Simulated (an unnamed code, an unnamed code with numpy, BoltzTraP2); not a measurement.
# Fluorine: Seebeck coefficient, 600 K against p-type doping, fitted and tested on a withheld row

System: Fluorine, 4 F in the cell, space group C2/m. Cell as run: a = 3.202, b = 3.202, c = 7.284 Å, angles 100.4, 100.4, 61.6°, 4 atoms. From the study “Band extrema and thermoelectric coefficients of Fluorine”.

Method: DFT PBEsol, scalar-relativistic, plane waves, PAW (unnamed code). Settings shared by all rows: cutoff 420 eV, Gaussian occupations. Semilocal functionals usually give gaps that are too small, and light masses that are too light along with them.

Boltzmann transport in rigid bands with a constant relaxation time, without phonon drag. Mean of the diagonal.

The table, with one value held back:

```tsv
p-type doping (cm⁻³)	Seebeck coefficient, 600 K (μV/K)
1.000e17	1129.7
1.000e18	931.3
3.000e18	836.7
1.000e19	?
3.000e19	638.2
1.000e20	534.5
3.000e20	439.9
1.000e21	336.4
```

**Question.** Fit the rows given and predict the Seebeck coefficient, 600 K at p-type doping = 1.000e19 cm⁻³.

**Law.** For a non-degenerate semiconductor the Seebeck coefficient moves by (k/e) ln 10 = 198 μV/K for each decade of carriers, a straight line in log10 n. Only rows with |S| over 200 μV/K (a picked bound, near the onset of degeneracy) and past any maximum of |S| are used. In symbols, S = c0 + c1 log10 n, with Seebeck coefficient, 600 K in μV/K.

**Fit.** Least squares on 7 rows: the means are 19.2044 for log10 n and 692.386 for the value; the sums about the means are Sxx = 12.39 and Sxy = -2457.64. So c1 = Sxy/Sxx = -198.356 and c0 = 692.386 − c1 × 19.2044 = 4501.71.

```tsv
p-type doping (cm⁻³)	log10 n	computed	fit	computed − fit
1.000e17	17	1129.7	1129.66	0.04
1.000e18	18	931.3	931.30	0.00
3.000e18	18.477	836.7	836.69	0.01
3.000e19	19.477	638.2	638.33	-0.13
1.000e20	20	534.5	534.59	-0.09
3.000e20	20.477	439.9	439.97	-0.07
1.000e21	21	336.4	336.23	0.17
```

The slope is -198 μV/K a decade, 100 % of the non-degenerate 198.

**Prediction.** At p-type doping = 1.000e19 cm⁻³, log10 n = 19, so the law predicts 732.95 μV/K. The computed value is 732.9 μV/K, within one unit of its last digit of the prediction. The row lies between fitted rows, so this is an interpolation. The miss is of the size of the rounding of the printed values.

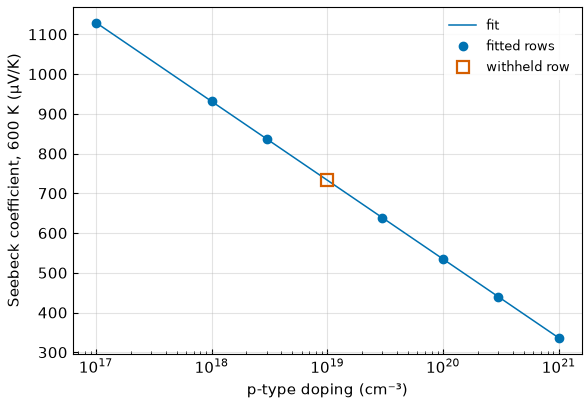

The rows, the fitted law and the withheld row.

Wall times in the study that this comes from, which may hold more runs than are used here (unnamed code, PBEsol, F, 4 atoms, cutoff 420 eV), all on 2 threads of Arm Neoverse V2, shared host:

| run | k-mesh | dense mesh | runs | wall time |
| --- | --- | --- | --- | --- |
| SCF | 6×6×4 | – | 1 | 1 s |
| relaxation of atoms | 10×10×4 | – | 1 | 23 s |
| SCF, dense-mesh levels and bands, from a saved state | 10×10×4 | 14×14×6 | 1 | 8.3 s |
| SCF and states at listed k-points, from a saved state | 10×10×4 | – | 3 | 2.5 to 5 s each |

[Launcher and loader lines and one remark on files are left out of these logs.]

[Logs are printed without paths, hosts, clocks, repeated set-up lines and the standing remarks that a program may print on its own settings, such as how far it seeks lower states.]

[Hosts, paths, dates, database ids (printed as entryN), source tags and the programs' standing remarks are cut or masked in the printed files.]
